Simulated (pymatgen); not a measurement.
# V₃Sb₂: X-ray and neutron lines compared

V₃Sb₂ (space group R3̄m, No. 166), a = 5.505 Å and c = 20.327 Å (computed by DFT). Both patterns were computed from this one structure by kinematic theory, for Cu Kα₁ radiation (1.5406 Å) and neutrons of 1.5402 Å (nuclear scattering alone). The axis Q = 4π sin θ/λ doesn’t depend on the wavelength, so lines of the same planes stand at the same place.

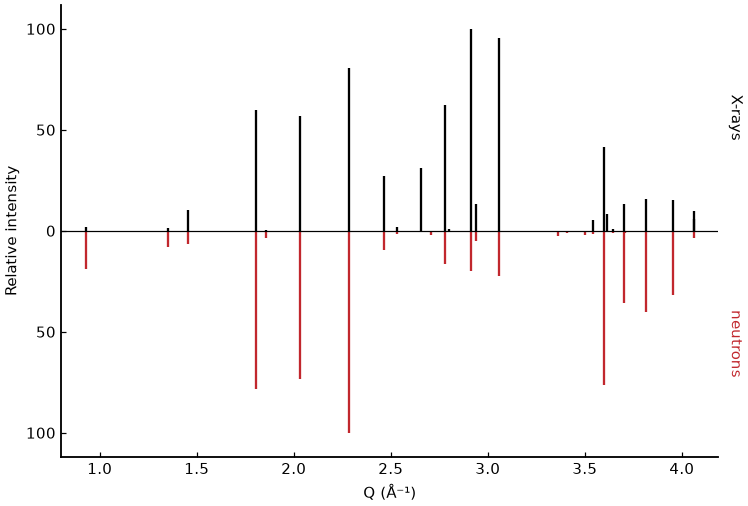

In the range that both cover, (024) (d = 2.158 Å) is the strongest line with X-rays and (110) (d = 2.752 Å) with neutrons. (119) goes from 41 % with X-rays to 76 % with neutrons. (024) goes from 100 % with X-rays to 20 % with neutrons. X-rays scatter from electrons, so Sb with 51 of them outweighs V with 23, and the atoms' scattering falls off towards high Q. Neutrons scatter from nuclei, without such a fall-off, and with scattering lengths that have nothing to do with the number of electrons: 5.6 fm for Sb and −0.4 fm for V. The negative sign of V means a phase opposite to that of the other nuclei. The X-ray pattern was computed with the atoms at rest, the neutron pattern with B factors of 1.1 to 1.5 Å². Both patterns are scaled to their strongest line in the range shown; lines under about 1 % are missing.

Wall times of the underlying runs (pymatgen, V3Sb2), all on 1 thread of Arm Neoverse V1, shared host:

| run | wall time |
| --- | --- |
| X-ray powder pattern | 1.5 s |
| neutron powder pattern | 1.5 s |
